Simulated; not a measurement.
# Cost against accuracy in the optics of CeO2

Aim: to see which settings the spectrum of CeO2 depends on, and what each costs.

Main program and level: unnamed code; DFT, PBE+U, plane-wave PAW, default files, scalar-relativistic, independent-particle optical response without local fields.

### Step 1. The structure

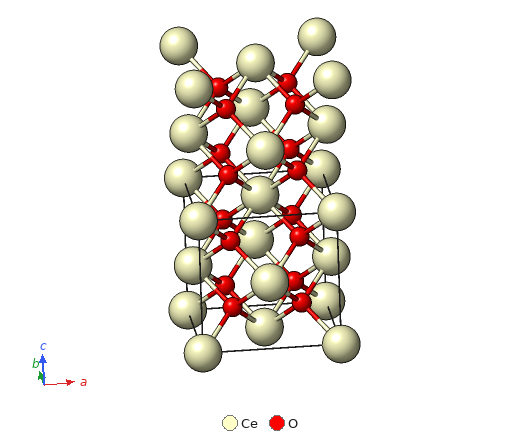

The starting structure, seen slightly off an axis (cerium light yellow, oxygen red). 1×1×2 cells are drawn. This picture shows the conventional cell, with its axes. Some periodic images of atoms are drawn too.

### Step 2. Spectrum

The spectrum is a sum over vertical transitions between filled and empty bands at the fixed density, so many empty bands are needed.

Input file input.yaml:

```yaml
crystal:
  lattice:
    - [0.0, 2.70365, 2.70365]
    - [2.70365, 0.0, 2.70365]
    - [2.70365, 2.70365, 0.0]
  atoms:
    - { symbol: Ce, position: [0.0, 0.0, 0.0] }
    - { symbol: O, position: [0.75, 0.75, 0.75] }
    - { symbol: O, position: [0.25, 0.25, 0.25] }
kpoints:
  mp_grid: { grid: [7, 7, 7] }
scf:
  occupations: { method: gaussian, width: 0.02 }
hamiltonian:
  xc: pbe
  pseudopotentials: { kind: paw }
  hubbard: [{ species: Ce, l: f, u_eff: 5 }]
output:
  optics:
    e_range: [0, 40]
    de: 0.05
    sigma: 0.15
    nscf_kmesh: { grid: [10, 10, 10] }
    bands: auto
```

Command:

```bash
dft run input.yaml --threads 2 --pin off --max-ram 5120MiB --backend cpu --events-out ev --progress --plain --runs-dir out
```

Numbers of over 12 decimals in the logs are rounded to 6 here.

The log of the run:

```text
[...]
Crystal: 3 atoms, lattice volume = 39.526 Å³
Basis set: ecut = 420 eV, 749 PW (Γ)
Bands: 16, of which v1, the nominal top of the filled ones, is band 12 counted from 1 (11 counted from 0)
[...]
Space group: Fm-3m (ITA 225), of the structure as read, at distance tolerance 3.4e-5 Å
k-points: 20 of 343
[...]
preconditioner: auto → none  [insulator: Δε(μ)=5.942 eV  Ē_g=15.368 eV  σ=0.020 eV  W_gap=1.00  n_scr=14 (ndim 8)  ℏωp=27.7 eV  f_vac=0.002  D(μ)=0.00/eV (n_scr^D=0)  ε∞_Penn≈4.2]
[...]
SCF converged after 13 iterations
Free energy (F): -7713.841535 eV
[...]
Fermi energy:    12.778043 eV
[...]
Bands: 22, of which v1, the nominal top of the filled ones, is band 12 counted from 1 (11 counted from 0)
[...]
preconditioner: auto → none  [insulator: Δε(μ)=2.468 eV  Ē_g=12.244 eV  σ=0.020 eV  W_gap=1.00  n_scr=14 (ndim 8)  ℏωp=27.7 eV  f_vac=0.037  D(μ)=0.00/eV (n_scr^D=0)  ε∞_Penn≈6.1]
[...]
SCF 2 converged in 4 iterations: F = -7713.841535 eV  dr2 = 4.05e-12
[...]
SCF converged after 17 iterations (13 of them on 16 bands)
Free energy (F): -7713.841535 eV
[...]
Fermi energy:    12.778079 eV
[...]
(head of the table of spectra)
# eps_inf(xx yy zz) = 6.581537 6.581537 6.581537
# eps_inf_bands = all
# eps_inf_summed_bands(xx yy zz) = 6.561090 6.561090 6.561090
# eps_inf_completed(xx yy zz) = 6.581537 6.581537 6.581537
# k_sum = mesh_cells
# eps2_relative_error = 0.0016
# eps_inf_relative_error = 0.0037
# f_sum_n_eff(xx yy zz) = 20.470023 20.470023 20.470023 of n_electrons = 24.000000
# f_sum_n_eff_momentum_only(xx yy zz) = 23.746699 23.746699 23.746699
# n_bands = 60
# n_bands_set_by = photon_energy
# valid_up_to_ev = 47.571578
# evaluated_top_ev = 89.050000
# all_electron_strengths = true
# band_completion = completed
# lanczos_steps = 5
# wanted_up_to_ev = 37.615390
# change_inside_cells = 0.0001 (estimated)
```

It took 20 s on 2 threads of Arm Neoverse V1, shared host; peak memory 0.77 GiB.

Read-outs, printed or worked out from the files:

```
electronic dielectric constant ε∞, mean over x, y and z (by symmetry where fewer were run)                                                          : 6.582
absorption onset, first axis (α over 10⁴ cm⁻¹, or the direct gap if that lies higher)                                                               : 2.576 eV
main peak of Im epsilon, first axis                                                                                                                 : 9.550 eV
centre of weight of the strongest loss peak in the window                                                                                           : 31.92 eV
photocurrent from vertical transitions in a film 500 nm thick on a perfect mirror (two passes), AM1.5G, no front reflection, all carriers collected : 5.290 mA/cm²
least direct gap on the mesh                                                                                                                        : 2.576 eV
bands summed                                                                                                                                        : 60
spectra valid up to                                                                                                                                 : 47.57 eV
program's estimate of the k-sum error in Im epsilon                                                                                                 : 0.16 %
electrons in the f-sum                                                                                                                              : 20.47
```

The Im ε, any direction has structure finer than the step of the table below, so its rows give means over 2 eV, whole bins alone (the curve runs from 0 to 40 eV). Peaks (eV: height): 3.0: 8.84, 6.1: 4.14, 6.9: 5.05, 9.6: 9.24, 11.4: 6.40, 22.2: 2.79, 24.5: 3.10.

Im ε, any direction against photon energy; means over each step:

| photon energy (eV) | Im ε, any direction |
| --- | --- |
| 2 | 1.01 |
| 4 | 4.81 |
| 6 | 3.47 |
| 8 | 4.70 |
| 10 | 6.34 |
| 12 | 3.18 |
| 14 | 0.559 |
| 16 | 0.785 |
| 18 | 1.21 |
| 20 | 2.37 |
| 22 | 2.48 |
| 24 | 2.20 |
| 26 | 1.55 |
| 28 | 0.896 |
| 30 | 0.500 |
| 32 | 0.344 |
| 34 | 0.315 |
| 36 | 0.239 |
| 38 | 0.252 |

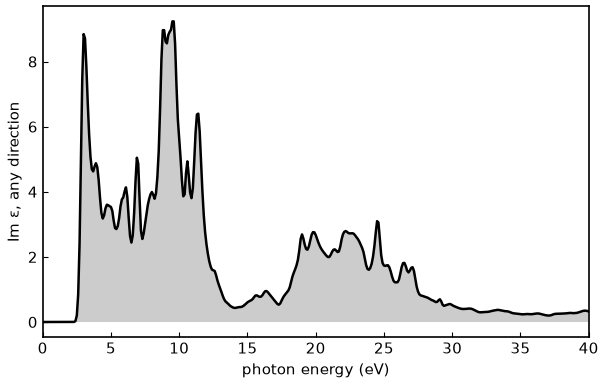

Im ε, any direction against photon energy.

### Step 3. Coarser mesh, 7×7×7

A change of the response mesh tests the sum over the zone.

input.yaml, as its differences from that of step 2:

```diff
@@ -22,3 +22,3 @@
     sigma: 0.15
-    nscf_kmesh: { grid: [10, 10, 10] }
+    nscf_kmesh: { grid: [7, 7, 7] }
     bands: auto
```

The log of the run:

```text
[...]
Crystal: 3 atoms, lattice volume = 39.526 Å³
Basis set: ecut = 420 eV, 749 PW (Γ)
Bands: 16, of which v1, the nominal top of the filled ones, is band 12 counted from 1 (11 counted from 0)
[...]
k-points: 20 of 343
[...]
SCF converged after 13 iterations
Free energy (F): -7713.841535 eV
[...]
Fermi energy:    12.778043 eV
[...]
Bands: 22, of which v1, the nominal top of the filled ones, is band 12 counted from 1 (11 counted from 0)
[...]
SCF 2 converged in 4 iterations: F = -7713.841535 eV  dr2 = 4.05e-12
[...]
SCF converged after 17 iterations (13 of them on 16 bands)
Free energy (F): -7713.841535 eV
[...]
Fermi energy:    12.778079 eV
[...]
(head of the table of spectra)
# eps_inf(xx yy zz) = 6.582466 6.582466 6.582466
# eps_inf_bands = all
# eps_inf_summed_bands(xx yy zz) = 6.561922 6.561922 6.561922
# eps_inf_completed(xx yy zz) = 6.582466 6.582466 6.582466
# k_sum = mesh_cells
# eps2_relative_error = 0.0014
# eps_inf_relative_error = 0.0037
# f_sum_n_eff(xx yy zz) = 20.472377 20.472377 20.472377 of n_electrons = 24.000000
# f_sum_n_eff_momentum_only(xx yy zz) = 23.745557 23.745557 23.745557
# n_bands = 60
# n_bands_set_by = photon_energy
# valid_up_to_ev = 47.578222
# evaluated_top_ev = 88.750000
# all_electron_strengths = true
# band_completion = completed
# lanczos_steps = 5
# wanted_up_to_ev = 37.615390
# change_inside_cells = 0.0003 (estimated)
```

Wall time 15 s (2 threads); peak memory 0.61 GiB; 29 s of CPU time.

This step gave:

* absorption onset, first axis (α over 10⁴ cm⁻¹, or the direct gap if that lies higher): 2.553 eV
* main peak of Im epsilon, first axis: 9.545 eV
* photocurrent from vertical transitions in a film 500 nm thick on a perfect mirror (two passes), AM1.5G, no front reflection, all carriers collected: 5.538 mA/cm²
* least direct gap on the mesh: 2.553 eV
* spectra valid up to: 47.58 eV
* program's estimate of the k-sum error in Im epsilon: 0.14 %

The Im ε has structure finer than the step of the table below, so its rows give means over 2 eV, whole bins alone (the curve runs from 0 to 40 eV). Peaks (eV: height): base run 3.0: 8.84, 6.1: 4.14, 6.9: 5.05, 9.6: 9.24, 11.4: 6.40, 22.2: 2.79, 24.5: 3.10; coarser mesh, 7×7×7 3.0: 8.84, 6.1: 4.13, 6.9: 5.05, 9.5: 9.24, 11.4: 6.41, 22.2: 2.79, 24.5: 3.10.

The runs together. Table of Im ε by photon energy; means over each step:

| photon energy (eV) | base run | coarser mesh, 7×7×7 |
| --- | --- | --- |
| 2 | 1.01 | 1.01 |
| 4 | 4.81 | 4.82 |
| 6 | 3.47 | 3.47 |
| 8 | 4.70 | 4.70 |
| 10 | 6.34 | 6.34 |
| 12 | 3.18 | 3.18 |
| 14 | 0.559 | 0.559 |
| 16 | 0.785 | 0.785 |
| 18 | 1.21 | 1.21 |
| 20 | 2.37 | 2.37 |
| 22 | 2.48 | 2.48 |
| 24 | 2.20 | 2.20 |
| 26 | 1.55 | 1.55 |
| 28 | 0.896 | 0.896 |
| 30 | 0.500 | 0.500 |
| 32 | 0.344 | 0.344 |
| 34 | 0.315 | 0.315 |
| 36 | 0.239 | 0.239 |
| 38 | 0.252 | 0.252 |

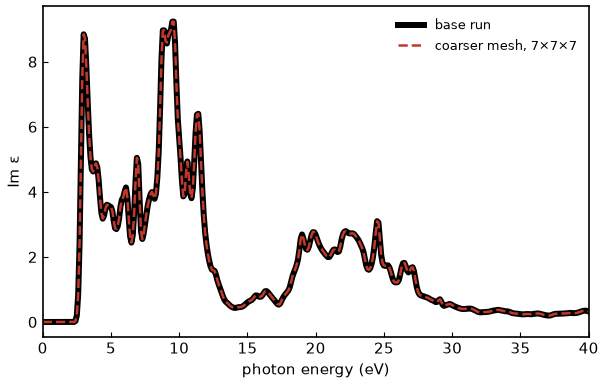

Im ε against photon energy.

ε∞ stays at 6.58, the least direct gap goes from 2.58 to 2.55 eV, the onset goes from 2.58 to 2.55 eV and the main peak stays at 9.55 eV, in 77 % of the base run's time.

### Step 4. Another setting tried

In this try the input is made faulty on purpose, to show what that does.

input.yaml, as its differences from that of step 3:

```diff
@@ -13,2 +13,3 @@
   occupations: { method: gaussian, width: 0.02 }
+  max_iter: 60
 hamiltonian:
@@ -21,4 +22,5 @@
     de: 0.05
-    sigma: 0.15
-    nscf_kmesh: { grid: [7, 7, 7] }
+    sigma: 0.05
+    nscf_kmesh: { grid: [3, 3, 3] }
     bands: auto
+    kdotp_interpolation: "off"
```

The log of the run:

```text
Ce: projections on atomic orbitals take those of the free atom [Kr 4d10] 4f1 5s2 5p6 5d1 6s2, of charge +0.00 (hamiltonian.pseudopotentials.projection_atoms); the dataset's partial waves leave at most 1.4e-5 of an orbital's norm unspanned inside its sphere
O: projections on atomic orbitals take those of the free atom [He] 2s2 2p4, of charge +0.00 (hamiltonian.pseudopotentials.projection_atoms); the dataset's partial waves leave at most 1.9e-8 of an orbital's norm unspanned inside its sphere
band count auto-derived: 22, from the close of a first SCF at 16 (N_el = 24.0; filled up to band 12; 16 by the electrons, moments and atoms)
[...]
Crystal: 3 atoms, lattice volume = 39.526 Å³
Basis set: ecut = 420 eV, 749 PW (Γ)
Bands: 16, of which v1, the nominal top of the filled ones, is band 12 counted from 1 (11 counted from 0)
Symmetry: 48 space group operations
[...]
k-points: 20 of 343
[...]
SCF iter   1: F=—  HF=-7718.107862 eV  |F-HF|=—  |Δ(HF+E_count)|=         —  Δρ=2.20e-1  dr2=1.15e1  ethr=3.10e-3  ⟨swp⟩=4.8  Hψ=1526  notcnv=0
[...]
SCF iter  13: F=-7713.841535 eV  HF=-7713.841535 eV  |F-HF|=9.15e-9  |Δ(HF+E_count)|=   1.91e-8  Δρ=4.90e-6  dr2=9.74e-9  ethr=4.17e-10  ⟨swp⟩=1.0  Hψ=768  notcnv=0
SCF 1, on 16 bands, converged in 13 iterations: F = -7713.841535 eV; the run's SCF on all bands comes behind
[...]
The result of the SCF on 16 bands, without forces or a stress, told ahead of the SCF on all bands, whose result is the run's:
SCF converged after 13 iterations
Free energy (F): -7713.841535 eV
[...]
Internal energy: -7713.841535 eV  (E = F + TS)
E sigma→0 (E₀):  -7713.841535 eV
Fermi energy:    12.778043 eV
[...]
--- Band table (eV; the first three rows and the last of 20) ---
  k-point 0: bands = [... 8 lower, 7.5037, 11.1127, 11.1127, 11.1127, 14.0631, 14.4105, 14.4105, 14.4105]
  k-point 1: bands = [... 8 lower, 8.0267, 10.8863, 10.9912, 10.9912, 14.0878, 14.3850, 14.3850, 14.4119]
  k-point 2: bands = [... 8 lower, 9.1764, 10.5142, 10.8196, 10.8196, 14.1436, 14.3028, 14.3028, 14.3821]
  k-point 19: bands = [... 8 lower, 10.0977, 10.3590, 10.8529, 11.0960, 14.0734, 14.2088, 14.2325, 14.3872]
Bands: 22, of which v1, the nominal top of the filled ones, is band 12 counted from 1 (11 counted from 0)
[...]
iter 1 solved again at ethr=5.79e-8 eV; its pass at ethr=3.10e-3 eV (dr2=1.39e-5 eV) is discarded
[...]
SCF iter   4: F=-7713.841535 eV  HF=-7713.841535 eV  |F-HF|=4.55e-12  |Δ(HF+E_count)|=  1.82e-11  Δρ=1.30e-7  dr2=4.05e-12  ethr=1.00e-12  ⟨swp⟩=3.4  Hψ=977  notcnv=0
SCF 2 converged in 4 iterations: F = -7713.841535 eV  dr2 = 4.05e-12
NSCF: frozen V_eff on 4 k-points
[...]
SCF converged after 17 iterations (13 of them on 16 bands)
Free energy (F): -7713.841535 eV
[...]
Internal energy: -7713.841535 eV  (E = F + TS)
E sigma→0 (E₀):  -7713.841535 eV
Fermi energy:    12.778079 eV
[...]
--- Band table (eV; the first three rows and the last of 20) ---
  k-point 0: bands = [... 8 lower, 7.5037, 11.1127, 11.1127, 11.1127, 14.0632, 14.4106, 14.4106, 14.4106, ... 6 higher]
  k-point 1: bands = [... 8 lower, 8.0267, 10.8863, 10.9912, 10.9912, 14.0879, 14.3851, 14.3851, 14.4120, ... 6 higher]
  k-point 2: bands = [... 8 lower, 9.1764, 10.5142, 10.8196, 10.8196, 14.1437, 14.3029, 14.3029, 14.3822, ... 6 higher]
  k-point 19: bands = [... 8 lower, 10.0977, 10.3590, 10.8529, 11.0960, 14.0735, 14.2089, 14.2326, 14.3873, ... 6 higher]
Occupation matrices written to <dir>
```

Elapsed: 4.8 s, on 2 threads; peak memory 0.3 GiB; 8.5 s of CPU time.

The column dr2 measures how far the density is from self-consistency, as an energy; F and HF (Harris–Foulkes) agree once it is small.

The run finished. A setting was moved off its sound value on purpose, so it serves as a test and not as the result.

The fault put into the input: a coarse mesh summed at its points with narrow lines (output.optics.kdotp_interpolation = "off", output.optics.nscf_kmesh.grid = [3, 3, 3] and output.optics.sigma = 0.05).

The cure is to go back to the base run's input.

ε∞ goes from 6.58 to 6.66, the least direct gap goes from 2.58 to 2.69 eV and the centre of weight of the strongest loss peak goes from 31.9 to 28.5 eV, in 24 % of the base run's time. The lines are 0.05 eV wide here and 0.15 eV there, which moves peaks by itself.

The Im ε has structure finer than the step of the table below, so its rows give means over 2 eV, whole bins alone (the curve runs from 0 to 40 eV). Peaks (eV: height): sound run 3.0: 8.84, 6.1: 4.14, 6.9: 5.05, 9.6: 9.24, 11.4: 6.40, 22.2: 2.79, 24.5: 3.10; this run 2.9: 24.8, 7.0: 28.1, 8.8: 19, 9.2: 19.6, 9.4: 33.4, 9.9: 19.5, 11.7: 28.4.

The runs together. Im ε against photon energy; means over each step:

| photon energy (eV) | sound run | this run |
| --- | --- | --- |
| 2 | 1.01 | 1.84 |
| 4 | 4.81 | 4.34 |
| 6 | 3.47 | 3.31 |
| 8 | 4.70 | 4.37 |
| 10 | 6.34 | 6.85 |
| 12 | 3.18 | 3.51 |
| 14 | 0.559 | 0.473 |
| 16 | 0.785 | 0.651 |
| 18 | 1.21 | 1.19 |
| 20 | 2.37 | 2.25 |
| 22 | 2.48 | 2.83 |
| 24 | 2.20 | 1.82 |
| 26 | 1.55 | 1.86 |
| 28 | 0.896 | 0.614 |
| 30 | 0.500 | 0.719 |
| 32 | 0.344 | 0.370 |
| 34 | 0.315 | 0.283 |
| 36 | 0.239 | 0.175 |
| 38 | 0.252 | 0.275 |

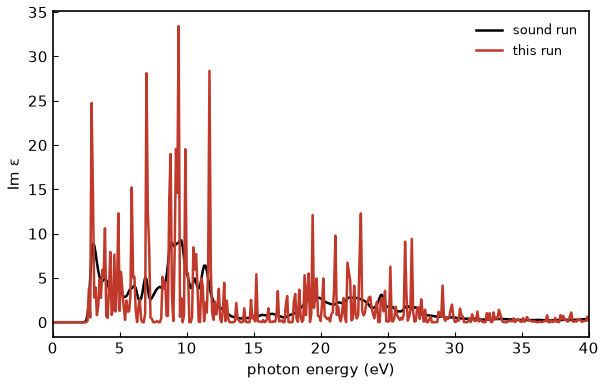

Im ε against photon energy.

### Step 5. Functional LDA

Another local or semilocal functional on the same cell shows how much of the result is the choice of functional.

This step: DFT, LDA+U, plane-wave PAW, default files, scalar-relativistic, independent-particle optical response without local fields.

input.yaml, the sections that differ from step 4:

```yaml
scf:
  occupations: { method: gaussian, width: 0.02 }
hamiltonian:
  xc: lda
  pseudopotentials: { kind: paw }
  hubbard: [{ species: Ce, l: f, u_eff: 5 }]
output:
  optics:
    e_range: [0, 40]
    de: 0.05
    sigma: 0.15
    nscf_kmesh: { grid: [10, 10, 10] }
    bands: auto
# crystal, kpoints: as in step 4
```

The log of the run:

```text
[...]
Crystal: 3 atoms, lattice volume = 39.526 Å³
Basis set: ecut = 420 eV, 749 PW (Γ)
Bands: 16, of which v1, the nominal top of the filled ones, is band 12 counted from 1 (11 counted from 0)
[...]
k-points: 20 of 343
[...]
SCF converged after 13 iterations
Free energy (F): -7511.682077 eV
[...]
Fermi energy:    12.384976 eV
[...]
Bands: 22, of which v1, the nominal top of the filled ones, is band 12 counted from 1 (11 counted from 0)
[...]
SCF 2 converged in 5 iterations: F = -7511.682077 eV  dr2 = 3.12e-13
[...]
SCF converged after 18 iterations (13 of them on 16 bands)
Free energy (F): -7511.682077 eV
[...]
Fermi energy:    12.384955 eV
[...]
(head of the table of spectra)
# eps_inf(xx yy zz) = 6.725617 6.725617 6.725617
# eps_inf_bands = all
# eps_inf_summed_bands(xx yy zz) = 6.705146 6.705146 6.705146
# eps_inf_completed(xx yy zz) = 6.725617 6.725617 6.725617
# k_sum = mesh_cells
# eps2_relative_error = 0.0028
# eps_inf_relative_error = 0.0037
# f_sum_n_eff(xx yy zz) = 20.455761 20.455761 20.455761 of n_electrons = 24.000000
# f_sum_n_eff_momentum_only(xx yy zz) = 23.756763 23.756763 23.756763
# n_bands = 60
# n_bands_set_by = photon_energy
# valid_up_to_ev = 47.319999
# evaluated_top_ev = 88.750000
# all_electron_strengths = true
# band_completion = completed
# lanczos_steps = 5
# wanted_up_to_ev = 37.615390
# change_inside_cells = 0.0002 (estimated)
```

It took 19 s on 2 threads; peak memory 0.78 GiB.

This step gave:

* electronic dielectric constant ε∞, mean over x, y and z (by symmetry where fewer were run): 6.726
* absorption onset, first axis (α over 10⁴ cm⁻¹, or the direct gap if that lies higher): 2.533 eV
* main peak of Im epsilon, first axis: 2.995 eV
* centre of weight of the strongest loss peak in the window: 31.82 eV
* photocurrent from vertical transitions in a film 500 nm thick on a perfect mirror (two passes), AM1.5G, no front reflection, all carriers collected: 5.788 mA/cm²
* least direct gap on the mesh: 2.533 eV
* spectra valid up to: 47.32 eV
* program's estimate of the k-sum error in Im epsilon: 0.28 %
* electrons in the f-sum: 20.46

The Im ε has structure finer than the step of the table below, so its rows give means over 2.5 eV, whole bins alone (the curve runs from 0 to 40 eV). Peaks (eV: height): base run 3.00: 8.84, 6.10: 4.14, 6.90: 5.05, 9.60: 9.24, 11.40: 6.40, 22.20: 2.79, 24.50: 3.10; functional LDA 3.00: 9.11, 6.00: 4.86, 6.90: 5.19, 9.50: 8.93, 11.40: 6.65, 22.40: 2.74, 24.30: 3.01.

The runs together. The Im ε by photon energy; means over each step:

| photon energy (eV) | base run | functional LDA |
| --- | --- | --- |
| 2.5 | 2.73 | 2.86 |
| 5.0 | 3.66 | 3.73 |
| 7.5 | 3.93 | 4.16 |
| 10.0 | 6.47 | 6.32 |
| 12.5 | 2.24 | 2.31 |
| 15.0 | 0.617 | 0.718 |
| 17.5 | 0.974 | 1.15 |
| 20.0 | 2.35 | 2.23 |
| 22.5 | 2.45 | 2.39 |
| 25.0 | 1.83 | 1.78 |
| 27.5 | 1.15 | 1.14 |
| 30.0 | 0.504 | 0.504 |
| 32.5 | 0.342 | 0.330 |
| 35.0 | 0.266 | 0.257 |
| 37.5 | 0.243 | 0.243 |

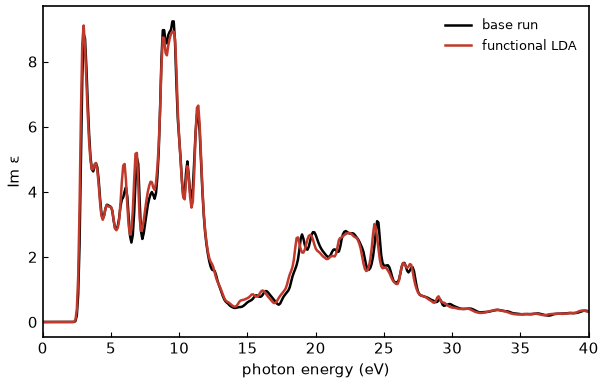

Im ε, plotted against photon energy.

ε∞ goes from 6.58 to 6.73, the least direct gap goes from 2.58 to 2.53 eV, the onset goes from 2.58 to 2.53 eV and the main peak, at 9.55 eV before, now lies at 3.00 eV (another peak of like height takes the lead), at about the same cost.

(Part 1 of 2 ends here.)

[Logs are printed without paths, hosts, clocks, repeated set-up lines and the standing remarks that a program may print on its own settings, such as how far it seeks lower states.]

[Hosts, paths, dates, database ids (printed as entryN), source tags and the programs' standing remarks are cut or masked in the printed files.]
